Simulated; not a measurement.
WS2 (slab)

Input file:

```
crystal:
  lattice:
    - [3.1593823597, 0.0, 0.0]
    - [-1.5796911799, 2.7579942268, 0.0]
    - [0.0, 0.0, 32.2996392941]
  atoms:
    - { symbol: S, position: [0.3333333333, 0.6666666667, 0.451203879] }
    - { symbol: W, position: [0.6666666667, 0.3333333333, 0.5] }
    - { symbol: S, position: [0.3333333333, 0.6666666667, 0.548796121] }
  periodic: [true, true, false]
basis:
  ecutwfc: 420
kpoints:
  mp_grid: { grid: [12, 12, 1] }
hamiltonian:
  xc: pbe
  dispersion: d3bj
scf:
  occupations: { method: gaussian, width: 0.02 }
output:
  forces: true
  stress: true
  eigenvalues: true
  write_density: true
  write_potential: true
  elf: true
  volumetric_format: npy
relax:
  adjacent_minimum: "off"
  f_tol: 0.003
  max_steps: 40
```

Launched as:

```sh
dft run input.yaml --threads 1 --pin off --max-ram 2560MiB --backend cpu --events-out ev --progress --plain --runs-dir out
```

The fields are those of the relaxed geometry.

Changed on purpose from its base cell (strain along y +0.008, atoms relaxed).

The calculation used DFT PBE+D3(BJ), scalar-relativistic, plane waves, PAW.

In a PAW calculation such maps are meaningful between the atoms, not at the nuclei.

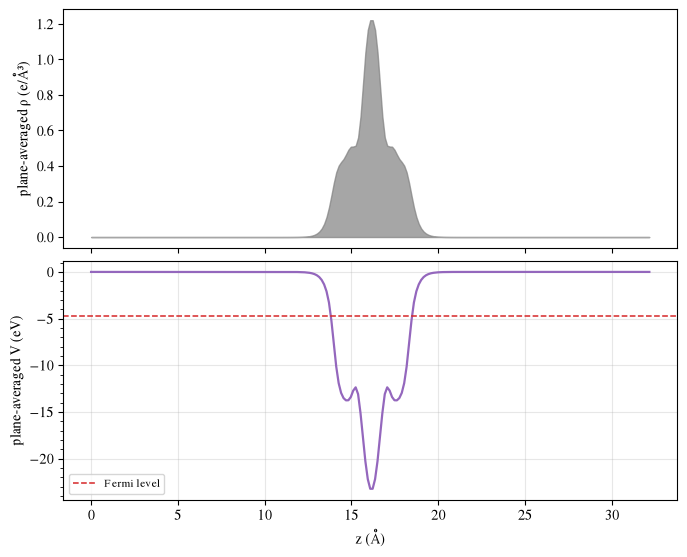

Figure 1. Plane average of the electrostatic potential energy of an electron and of the valence pseudo-density across the slab.

**How far above the Fermi level of the calculation is the vacuum level?**

4.8 eV. The slab has a gap, so the Fermi level lies inside it and this isn't a work function in the metallic sense.

**What are the slab's thickness and the vacuum gap?**

The outermost nuclei are 3.1 Å apart, in 3 atomic planes; the vacuum between periodic images is 29.2 Å wide.

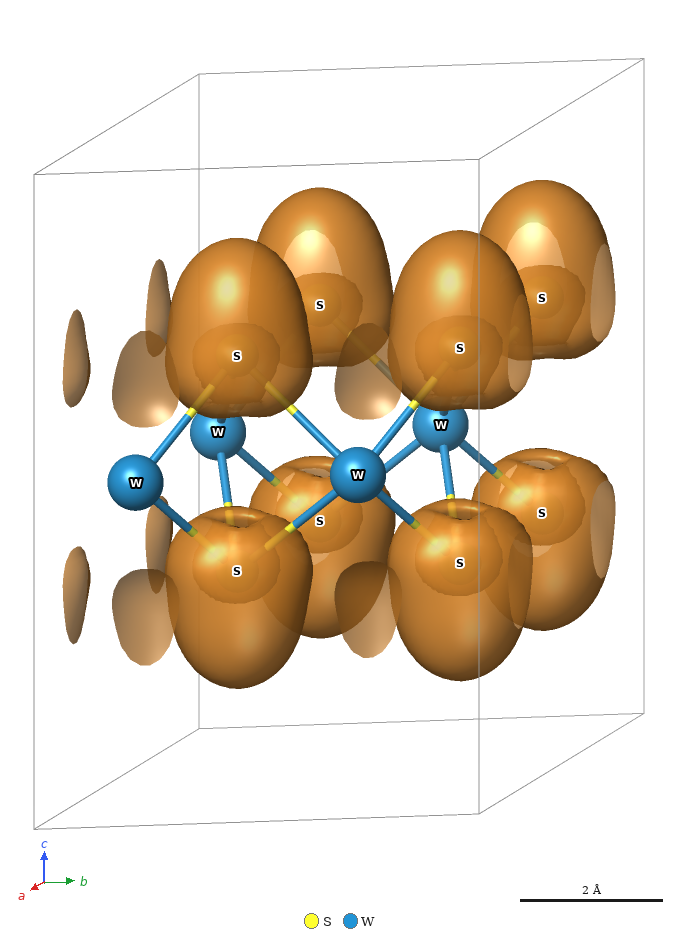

Figure 2. Isosurface of the ELF at 0.75 (orange), seen slightly off an axis. Only the valence region is drawn (cores and ρ < 0.01 e/Å³ removed). Sticks mark near contacts.

**Identify the bonds, lone pairs and shells in this picture.**

The surface consists of two regions wrapped around S (the valence shell of each), counted in one cell of 3 atoms. Counts are for one cell; the picture repeats the cell along the surface. Profiles from the grid: W–S (2.41 Å): the ELF peaks at about 0.85 in the valence shell of S, 0.8 Å from its nucleus, and is about 0.50 at the midpoint.

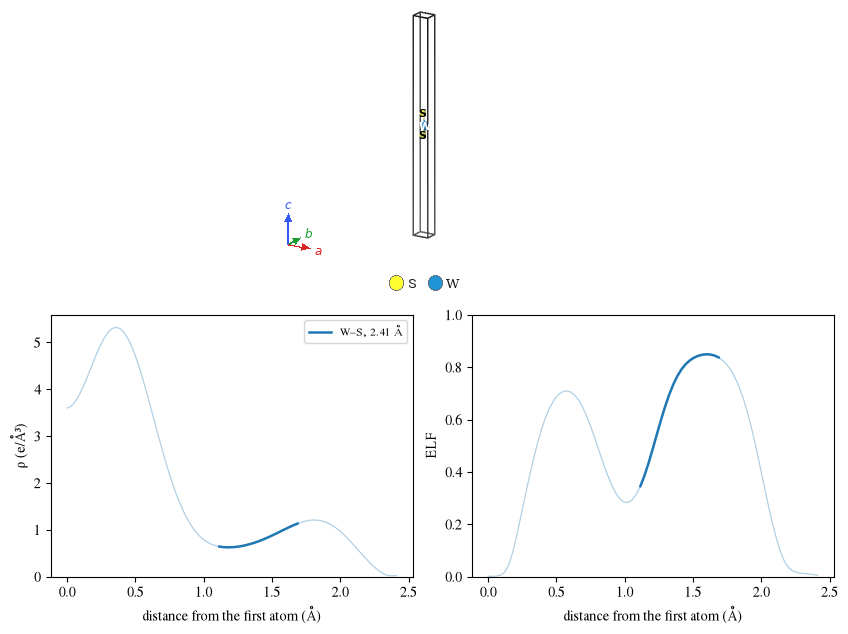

Figure 3. Valence charge density (pseudo) and ELF along straight lines between neighbouring atoms. Thin, pale parts lie inside the atomic spheres. The structure is drawn too.

**What can be read from the curves?**

W–S (2.41 Å): ρ at the midpoint is about 0.63 e/Å³; the ELF peaks at about 0.85 in the valence shell of S, 0.8 Å from its nucleus, and is about 0.50 at the midpoint.

Run time: the PBE+D3(BJ) relaxation behind this (3 atoms in its input) needed 77 s (wall time) on one thread of Intel Xeon Platinum 8375C (Ice Lake). The host was shared with other jobs. The program was a development build.
